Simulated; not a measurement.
**CH3Al (singlet): one geometry, many settings at distance Al1–H3 = 2.513 Å**

What do other methods and options give for CH3Al (singlet) at this geometry, and how long do they take?

Method: the settings change from run to run; program: unnamed code, Gaussian basis.

23 further runs of the same task are left out: 2 for a known fault of the program, 16 that didn't finish, 5 set aside as unsound or not needed.

## 1. What is computed

The geometry derives from a PBE0/def2-TZVP stationary point (not a proven minimum). One bond is set to the value named and the two fragments are kept rigid.

5 atoms, charge 0, spin multiplicity 1.

Atoms are counted from 1 here; the program's logs count them from 0.

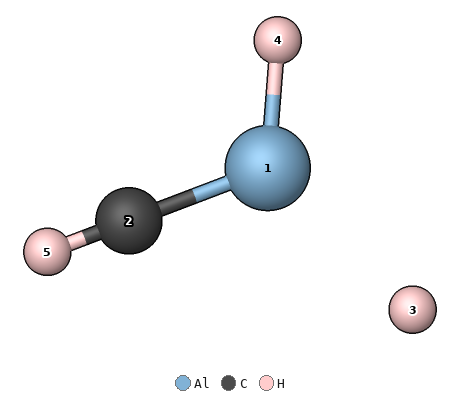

The geometry (aluminium light blue, carbon dark grey, hydrogen pink); atoms are numbered from 1 in the order of the file.

## 2. HF/6-31++G**

in.yaml reads:

```yaml
crystal:
  periodic: [false, false, false]
  atoms:
    - {symbol: Al, position_ang: [0.000000, -0.020198, 0.555897]}
    - {symbol: C, position_ang: [0.000000, -0.020198, -1.289150]}
    - {symbol: H, position_ang: [0.000000, 2.254219, 1.624635]}
    - {symbol: H, position_ang: [0.000000, -1.452674, 1.229011]}
    - {symbol: H, position_ang: [0.000000, -0.020198, -2.372839]}
basis:
  gaussian: {orbitals: "6-31++G**"}
magnetization: {spin_polarized: false}
hamiltonian: {xc: hf}
output: {orbitals: {seedname: orbitals}}
```

Started as:

```
$ dft run in.yaml --threads 1 --pin off --events-out ev --progress --plain --max-ram 2393MiB
```

What it wrote:

```text
Functional definition: HF
  name "HF"
  cite "Fock, Z. Phys. 61, 126 (1930) doi:10.1007/BF01340294"
  parent pbe
  exchange = exact_x
  correlation = 0
708 factors; their error is unknown
mean field evaluation 1: about -7649.4773 eV, gradient 2.8e1 eV
mean field evaluation 2: about -7652.0429 eV, gradient 1.9e1 eV
mean field evaluation 4: about -7653.6106 eV, gradient 1.1e0 eV
mean field evaluation 8: about -7653.9140 eV, gradient 6.8e-2 eV
mean field evaluation 16: about -7653.4416 eV, gradient 3.2e0 eV
mean field evaluation 32: about -7653.0061 eV, gradient 1.8e-1 eV
mean field -7653.91401495 eV, -281.2761520400 hartree, gradient 2.4e-5 eV, S^2 0.000000; 2 other end points of the search recorded, 0 dependent functions left out
reference -7653.91401495 eV, -281.2761520400 hartree; 11, 11 occupied and 49, 49 virtual orbitals, 708 factors
Total energy: -7653.91401495 eV, -281.2761520400 hartree
```

Wall time 0.54 s (1 thread of Arm Neoverse V1, shared host).

## 3. BCCD(T) on RHF/aug-cc-pVDZ

Edit in.yaml of step 2 so:

```diff
@@ -9,5 +9,4 @@
 basis:
-  gaussian: {orbitals: "6-31++G**"}
+  gaussian: {orbitals: aug-cc-pVDZ}
 magnetization: {spin_polarized: false}
-hamiltonian: {xc: hf}
-output: {orbitals: {seedname: orbitals}}
+correlation: {method: bccd_t, electrons: valence}
```

The command is unchanged.

What it wrote, shortened:

```text
Functional definition: HF
  name "HF"
  cite "Fock, Z. Phys. 61, 126 (1930) doi:10.1007/BF01340294"
  parent pbe
[...]
764 factors; integrals over basis functions are off by at most 5.1e-4 eV
[...]
mean field -7654.32465107 eV, -281.2912426392 hartree, gradient 2.3e-6 eV, S^2 0.000000; 7 other end points of the search recorded, 0 dependent functions left out; unrestricted orbitals would lower it
[...]
determinant -7654.32465107 eV, -281.2912426392 hartree, with singles and doubles -7660.67438242 eV, -281.5245909624 hartree
determinant -7653.39758966 eV, -281.2571737610 hartree, with singles and doubles -7659.60431759 eV, -281.4852668053 hartree
unrestricted determinant -7655.54102168 eV, -281.3359434346 hartree, S^2 1.4107
6 core orbitals not correlated: weight in the atoms' cores, before any rotation towards them, 1.000 or more for the frozen orbitals, at most 0.000 for the correlated occupied ones
reference -7654.32465107 eV, -281.2912426392 hartree; 5, 5 occupied and 66, 66 virtual orbitals, 764 factors
second order -4.97906036 eV of doubles, -0.00000000 eV of singles
cycle   1  -6.28759888 eV  change   -1.7e-1 eV  update   3.0e-2
[...]
cycle  14  -6.30141788 eV  change   -5.1e-6 eV  update   5.4e-6
perturbative correction -0.27189692 eV, -0.0099920277 hartree
Total energy: -7660.89796587 eV, -281.5328075025 hartree
```

Wall time 10 s (1 thread of Arm Neoverse V1, shared host).

From the report: correlation -6.5733 eV; largest double amplitude 0.11.

## 4. CCSD(T) on RHF/aug-cc-pVDZ

Edit in.yaml of step 3 so:

```diff
@@ -11,2 +11,4 @@
 magnetization: {spin_polarized: false}
-correlation: {method: bccd_t, electrons: valence}
+correlation: {method: ccsd_t, electrons: outside_noble_gas}
+scf: {lower_state_search: light}
+output: {forces: true}
```

Same command.

What it wrote, shortened:

```text
Functional definition: HF
  name "HF"
  cite "Fock, Z. Phys. 61, 126 (1930) doi:10.1007/BF01340294"
  parent pbe
[...]
764 factors; integrals over basis functions are off by at most 5.1e-4 eV
[...]
mean field -7654.32465107 eV, -281.2912426392 hartree, gradient 2.3e-6 eV, S^2 0.000000; 7 other end points of the search recorded, 0 dependent functions left out; unrestricted orbitals would lower it
[...]
determinant -7654.32465107 eV, -281.2912426392 hartree, with singles and doubles -7660.67438242 eV, -281.5245909624 hartree
determinant -7653.39758966 eV, -281.2571737610 hartree, with singles and doubles -7659.60431759 eV, -281.4852668053 hartree
unrestricted determinant -7655.54102168 eV, -281.3359434346 hartree, S^2 1.4107
6 core orbitals not correlated: weight in the atoms' cores, before any rotation towards them, 1.000 or more for the frozen orbitals, at most 0.000 for the correlated occupied ones
reference -7654.32465107 eV, -281.2912426392 hartree; 5, 5 occupied and 66, 66 virtual orbitals, 764 factors
second order -4.97906036 eV of doubles, -0.00000000 eV of singles
cycle   1  -6.29218630 eV  change   -1.7e-1 eV  update   2.5e-2
[...]
cycle  18  -6.32223716 eV  change    1.3e-8 eV  update   2.5e-7
perturbative correction -0.24719016 eV, -0.0090840708 hartree
[...]
Total energy: -7660.89407839 eV, -281.5326646402 hartree
Atom 0 at     0.000000    -0.020198     0.555897 Å, force     0.000000     1.627717     1.125208 eV/Å
Atom 1 at     0.000000    -0.020198    -1.289150 Å, force    -0.000000     0.127150     0.104850 eV/Å
Atom 2 at     0.000000     2.254219     1.624635 Å, force     0.000000    -1.923098    -0.941206 eV/Å
Atom 3 at     0.000000    -1.452674     1.229011 Å, force    -0.000000     0.101338     0.193294 eV/Å
Atom 4 at     0.000000    -0.020198    -2.372839 Å, force     0.000000     0.066892    -0.482145 eV/Å
Dipole moment:    -0.000000    -0.178110    -0.173094 e Å
```

It took 15 s on 1 thread of Arm Neoverse V1, shared host; peak memory 0.28 GiB.

From the report: correlation -6.5694 eV; T1 0.038; largest double amplitude 0.10.

## 5. BCCD on UHF/cc-pVDZ

Edit in.yaml of step 4 so:

```diff
@@ -9,6 +9,6 @@
 basis:
-  gaussian: {orbitals: aug-cc-pVDZ}
-magnetization: {spin_polarized: false}
-correlation: {method: ccsd_t, electrons: outside_noble_gas}
-scf: {lower_state_search: light}
+  gaussian: {orbitals: cc-pVDZ}
+magnetization: {spin_polarized: true, initial_magnetization: 0}
+correlation: {method: bccd, electrons: outside_noble_gas}
+scf: {omitted_lower_state_checks: [cluster_reference]}
 output: {forces: true}
```

Launched as before.

What it wrote, shortened:

```text
Functional definition: HF
  name "HF"
  cite "Fock, Z. Phys. 61, 126 (1930) doi:10.1007/BF01340294"
  parent pbe
[...]
443 factors; integrals over basis functions are off by at most 9.0e-4 eV
[...]
mean field -7655.44669326 eV, -281.3324769293 hartree, gradient 2.4e-6 eV, S^2 1.412122; 15 other end points of the search recorded, 0 dependent functions left out
6 core orbitals not correlated: weight in the atoms' cores, before any rotation towards them, 1.000 or more for the frozen orbitals, at most 0.000 for the correlated occupied ones
reference -7655.44669326 eV, -281.3324769293 hartree; 5, 5 occupied and 36, 36 virtual orbitals, 443 factors
second order -3.93128029 eV of doubles, -0.00000000 eV of singles
cycle   1  -4.66243997 eV  change   -7.3e-1 eV  update   8.2e-2
[...]
cycle  34  -5.36189271 eV  change   -5.8e-9 eV  update   2.9e-8
WARN: in the space of 8 natural orbitals, full CI finds another state of this spin 0.089 eV below this run's state, or below the method's energy where it doesn't find this run's state
WARN: the results are in doubt because among natural orbitals full CI differs from the method by +1.182 eV
[...]
Total energy: -7660.80858598 eV, -281.5295228521 hartree
Atom 0 at     0.000000    -0.020198     0.555897 Å, force     0.000000     1.847987     1.809605 eV/Å
Atom 1 at     0.000000    -0.020198    -1.289150 Å, force     0.000000     0.005270    -0.805971 eV/Å
Atom 2 at     0.000000     2.254219     1.624635 Å, force     0.000000    -2.139175    -0.890427 eV/Å
Atom 3 at     0.000000    -1.452674     1.229011 Å, force    -0.000000     0.181373     0.317521 eV/Å
Atom 4 at     0.000000    -0.020198    -2.372839 Å, force     0.000000     0.104545    -0.430728 eV/Å
Dipole moment:    -0.000000    -0.247927    -0.246676 e Å
In doubt: among natural orbitals full CI differs from the method by +1.182 eV
Checks for a lower state left out: cluster_reference
```

Wall time 18 s (1 thread of Arm Neoverse V1, shared host).

From the report: ⟨S²⟩ of the determinant 1.412 (pure singlet: 0.00); correlation -5.3619 eV; largest double amplitude 0.17. The determinant is far from a pure spin state, so its energy mixes those of several spin states (harmless only where they are near-degenerate, as at dissociation). The program marks this result as in doubt; its last lines say why.

## 6. The runs in one table

 † marks a result that the program doubts.

```tsv
level	correlated	functions	energy (eV)	time
HF/6-31++G**		60	-7653.9140	0.54 s
BCCD(T) on RHF/aug-cc-pVDZ	valence	77	-7660.8980	10 s
CCSD(T) on RHF/aug-cc-pVDZ	outside noble gas	77	-7660.8941	15 s
BCCD on UHF/cc-pVDZ †	outside noble gas	47	-7660.8086	18 s
```

## 7. Results

| quantity | value |
| --- | --- |
| runs | 4 |
| quickest | HF/6-31++G**, 0.54 s |
| slowest | BCCD on UHF/cc-pVDZ †, 18 s |

In words: Total energies in different bases, with other cores or another treatment of relativity can't be set against each other. BCCD on UHF/cc-pVDZ † took 33 times as long as HF/6-31++G**; the jobs differ in more than the method.
